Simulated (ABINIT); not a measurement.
# The band structure of SrTiO₃

Tausonite (SrTiO₃) (space group Pm3̄m, No. 221), with a = 3.905 Å. The plot shows bands taken from an LDA calculation by ABINIT (a plane-wave cutoff of 1034 eV). Dots are the computed points. Zero is the top of the valence band.

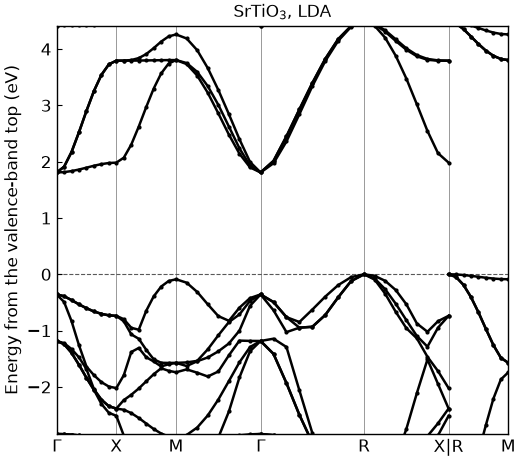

Along this path the valence-band top lies at R and the conduction-band bottom at Γ. The gap between them is 1.81 eV and indirect; the smallest vertical gap is 2.17 eV, at Γ. LDA as a rule gives too small a gap, so the measured one is probably larger.

Wall times in the study that this comes from, which may hold more runs than are used here (ABINIT, LDA, SrTiO3, 5 atoms, cutoff 38 Ha), all on 4 MPI ranks of Arm Neoverse V1, shared host:

| run | k-mesh | wall time |
| --- | --- | --- |
| SCF | 6×6×6 | 40 s |
| bands | – | 43 s |

Each time is that of one step. Some steps read the files of earlier runs, which need not all be listed here.
